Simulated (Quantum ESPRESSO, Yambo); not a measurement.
Related calculations, starting from BeTe (F-43m).

Symmetry: F-43m, No. 216, cubic system. Conventional cell: a = 5.663 Å, b = 5.663 Å, c = 5.663 Å, α = 90.00°, β = 90.00°, γ = 90.00°. Be has 4 Te at 2.45 Å nearest. Nearest to Te lie 4 Be at 2.45 Å. Farther neighbours and most contacts between anions are not listed.

```
Be Te
1.0
     0.00000    2.83146    2.83146
     2.83146    0.00000    2.83146
     2.83146    2.83146    0.00000
Be Te
1 1
Cartesian
  0.0000 0.0000 0.0000
  4.2472 4.2472 4.2472
```

The cell and positions are those that the Materials Project relaxed with its own functionals (PBE, PBE+U or r2SCAN), kept fixed. Spin-orbit coupling is left out unless a run names it.

G0W0 on PBE (4×4×4 mesh, Godby-Needs plasmon pole) with the bands raised and the other setting held. Program: Yambo 5.3.0.

```
                             run  1000 / bands  G0W0 gap (eV)
549 bands, screening to 210.9 eV         1.821          2.941
397 bands, screening to 210.9 eV         2.519          2.930
262 bands, screening to 210.9 eV         3.817          2.907
149 bands, screening to 210.9 eV         6.711          2.844
 45 bands, screening to 210.9 eV         22.22          2.636
```

Q: Fit the values against 1000 / bands by a straight line and predict the withheld run, 80 bands, screening to 210.9 eV (1000 / bands = 12.5). How good is the prediction?

Least squares: the means are x = 7.418 and y = 2.852 eV; Σ(x − x̄)(y − ȳ) = -4.268 and Σ(x − x̄)² = 288, so the slope is -0.01482.

G0W0: 2.962 −0.01482 x eV, with an r.m.s. residual of 0.009 eV. It predicts 2.776 eV; the run gave 2.732 eV, a miss of −0.044 eV, 14 % of the range of the series. The form holds roughly.

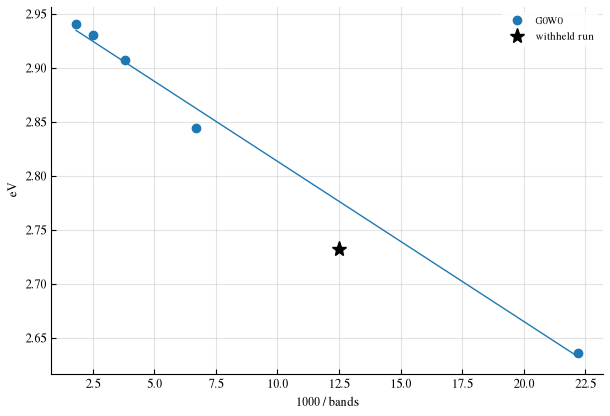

The fit and the withheld run.

An intercept here is a limit in this one setting alone. Bands and cutoff are coupled, so one setting never gives the basis limit.

Limits: not at the basis limit; no spin-orbit coupling; coarse k mesh.

Wall times in the study that this comes from, which may hold more runs than are used here (PBE, BeTe, 2 atoms, cutoff 88 Ry), all on 4 MPI ranks of Arm Neoverse V2, shared host:

| program | run | k-mesh | bands | wall time |
| --- | --- | --- | --- | --- |
| Quantum ESPRESSO's pw.x | SCF | 6×6×6 | – | 5.4 s |
| Quantum ESPRESSO's pw.x | states at fixed density | 4×4×4 | 549 | 82 s |

Each time is that of one step. Some steps read the files of earlier runs, which need not all be listed here.

[Paths, hosts, dates, memory and timing lines, banners, echoed tables and standing remarks are left out of the program output.]

[Logs are printed without paths, hosts, clocks, repeated set-up lines and the standing remarks that a program may print on its own settings, such as how far it seeks lower states.]

[Runs of the session that timed out or met a known fault of the program may be left out.]

[Hosts, paths, dates, database ids (printed as entryN), source tags and the programs' standing remarks are cut or masked in the printed files.]

[This study's Quantum ESPRESSO runs used version 7.5.]
